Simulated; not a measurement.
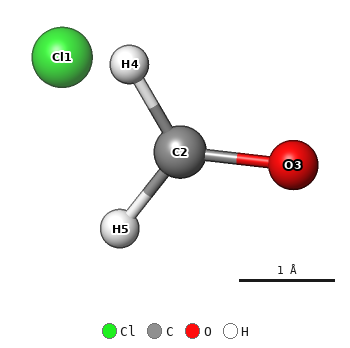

Fig. 1: The structure (ball-and-stick view, seen at a tilt; atoms are numbered from 1 in the order of the input). Bond lengths as drawn: C–H 1.10 Å and C–O 1.21 Å.

**Single-point calculation, with input and output: CH₂ClO (charge −1)**

System: CH₂ClO, charge −1, SMILES [Cl-].C=O.
Method: RKS PBE0-D4/def2-TZVPPD.

The geometry is a complex of two molecules. The geometry comes from this level: PBE0-D4/def2-TZVPD.

What the program printed
```
Functional definition: PBE0
  name "PBE0"
  cite "Adamo & Barone, J. Chem. Phys. 110, 6158 (1999) doi:10.1063/1.478522"
  cite "Perdew, Burke & Ernzerhof, Phys. Rev. Lett. 77, 3865 (1996) doi:10.1103/PhysRevLett.77.3865"
  parent pbe
  parameter a = 0.25
  parameter kappa = 0.804
  parameter beta = 0.06672455060314922
  exchange = (1 - a)*pbe_x(kappa = kappa, mu = beta*pi^2/3) + a*exact_x
  correlation = pbe_c(beta = beta)
810 factors; their error is unknown
mean field evaluation 1: about -15634.4135 eV, gradient 1.1e1 eV
mean field evaluation 2: about -15634.4833 eV, gradient 1.1e1 eV
mean field evaluation 4: about -15634.7688 eV, gradient 7.2e-1 eV
mean field evaluation 8: about -15634.7694 eV, gradient 1.3e-2 eV
mean field evaluation 16: about -15634.8070 eV, gradient 3.3e-5 eV
mean field -15634.80700980 eV, -574.5685599573 hartree, gradient 3.3e-5 eV, S^2 0.000000; 0 other end points of the search recorded, 0 dependent functions left out
reference -15634.80704787 eV, -574.5685613563 hartree; 17, 17 occupied and 145, 145 virtual orbitals, 810 factors
Total energy: -15634.86634985 eV, -574.5707406638 hartree
```

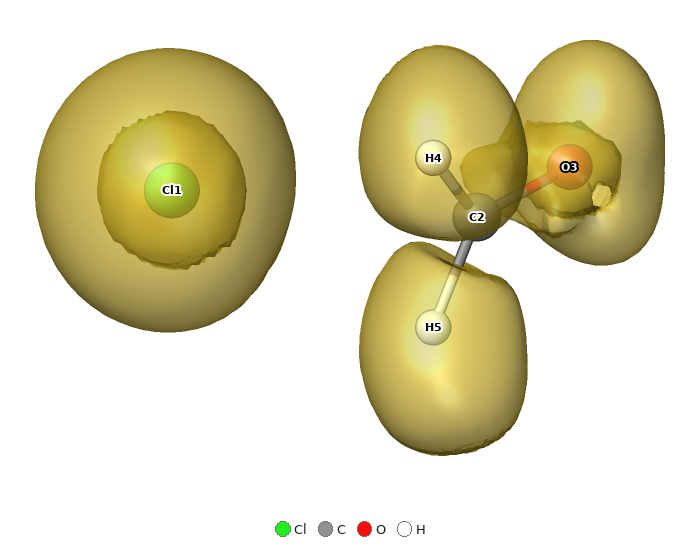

Fig. 2: Isosurface of the electron localisation function at 0.75 (yellow), seen at a tilt. Only the valence region is drawn (cores and ρ < 0.01 e/Å³ removed). Values along some short contacts: C2···Cl1 (2.85 Å): the ELF is only about 0.10 between them. C–O (1.21 Å): the ELF peaks at about 0.85 between the atoms; a multiple bond by its length, whose ELF region spreads away from the axis.

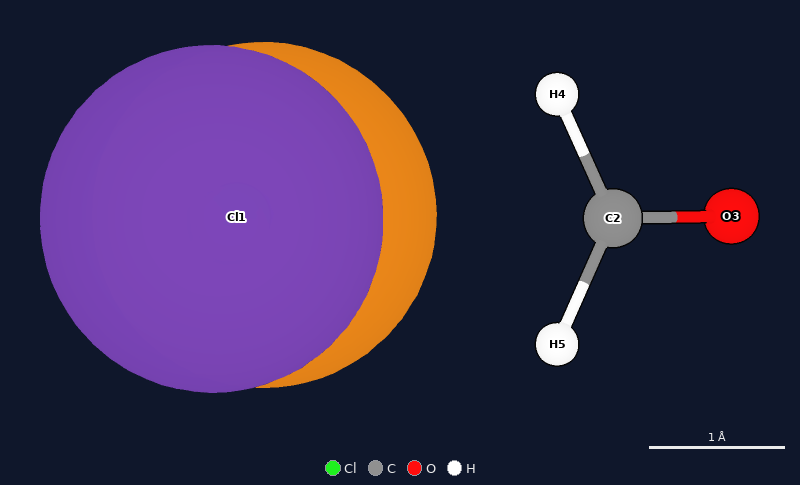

Fig. 3: One frontier orbital at ±0.1 Å⁻³ᐟ² (orange and purple are the two phases), seen face on. The HOMO−1, at −1.79 eV.

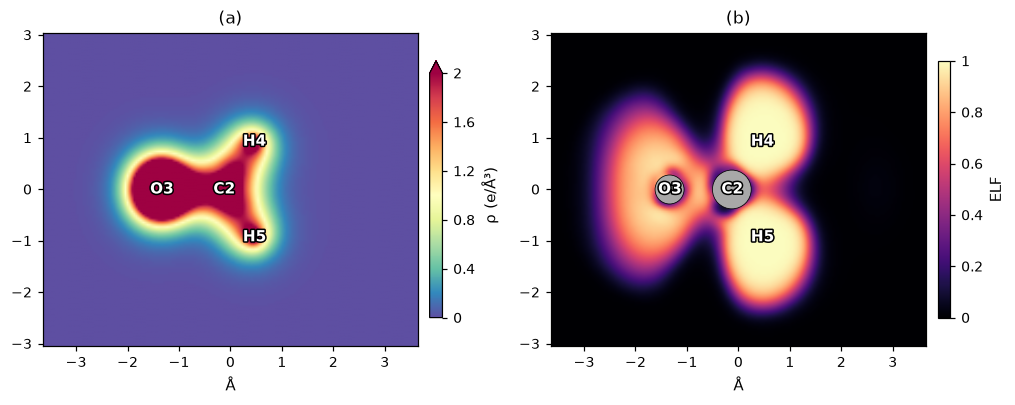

Fig. 4: (a) total electron density; (b) ELF on the plane of atoms O3, C2 and H5. Grey discs, where drawn, cover atomic cores. Atoms in the plane: C, O and H. C–O (1.21 Å): ρ at the midpoint is about 3.4 e/Å³; the ELF peaks at about 0.85 between the atoms (a double or triple bond).

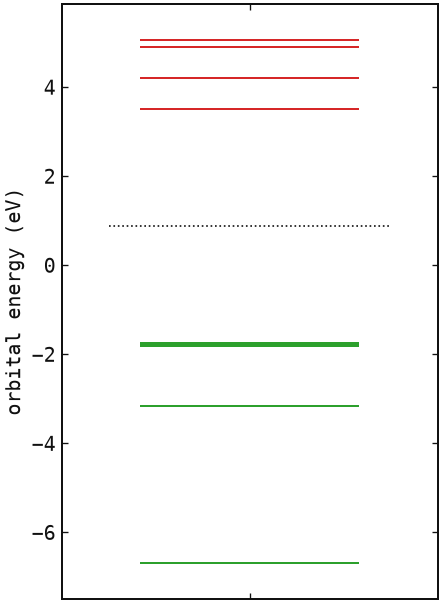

Fig. 5: Orbital energies near the frontier; the dotted line parts filled from empty levels, and levels within 0.02 eV of each other stand side by side. Highest filled −1.74 eV, lowest empty 3.52 eV, 5.26 eV apart.

The run was set up as follows.

The input
```yaml
crystal:
  periodic: [false, false, false]
  atoms:
    - {symbol: Cl, position_ang: [0.252126, -0.151763, -2.269685]}
    - {symbol: C, position_ang: [-0.063246, 0.037673, 0.553742]}
    - {symbol: O, position_ang: [-1.054226, 0.422153, 1.131598]}
    - {symbol: H, position_ang: [0.107962, -1.024195, 0.314285]}
    - {symbol: H, position_ang: [0.757384, 0.716132, 0.270060]}
basis:
  gaussian: {orbitals: "def2-TZVPPD.json"}
total_charge: -1
hamiltonian: {xc: pbe0, dispersion: d4}
output: {orbitals: {seedname: orbitals}}
```

Command:
```bash
dft run in.yaml --threads 2 --pin off --events-out ev --progress --plain --max-ram 5222MiB
```

Summary

| quantity | value |
| --- | --- |
| outcome | converged |
| total energy | −15634.8663 eV |
| mean-field energy | −15634.8070 eV |
| dispersion energy | −0.0593 eV |
| SCF solution under orbital rotations | stable |
| HOMO | −1.74 eV |
| LUMO | 3.52 eV |
| hardware | 2 threads of Intel Xeon @ 2.50GHz, 15 GiB of memory available, shared host |
| wall time | 2 s (CPU time 3.7 s) |
| peak memory | 0.29 GiB |
